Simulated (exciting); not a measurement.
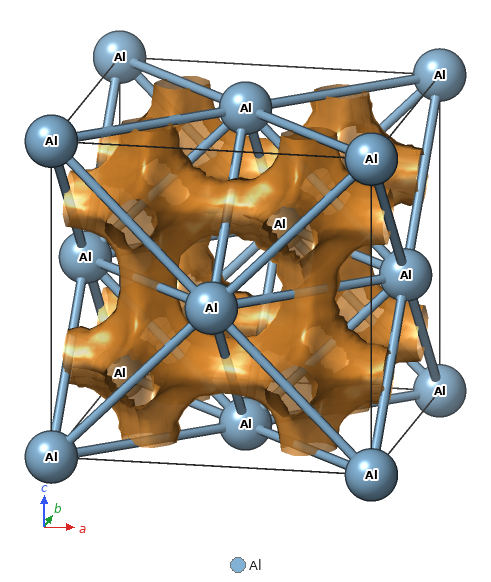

The picture shows: Al. Isosurface of the ELF at 0.55 (orange), seen slightly off an axis. Only the valence region is drawn (cores and ρ < 0.01 e/Å³ removed). Sticks mark near contacts.

Space group Fm-3m.

The calculation used exciting Kohn-Sham DFT of a periodic cell, PBE, all-electron LAPW+lo, shipped species files (exciting).

Q: What do the ELF domains correspond to?

A: The surface consists of one network that runs through the whole crystal, counted in one cell of 4 atoms. Any copies at cell faces, edges or corners count once. There are no localised bonds or lone pairs at this value. Along the contacts the grid gives the following. Al–Al (2.86 Å): the ELF reaches about 0.60 near the midpoint.

Time and hardware: the PBE single point behind this took 18 s on one thread of Arm Neoverse V1. Launch command: `OMP_NUM_THREADS=1 exciting_smp`. The host was shared, so the time is rough.
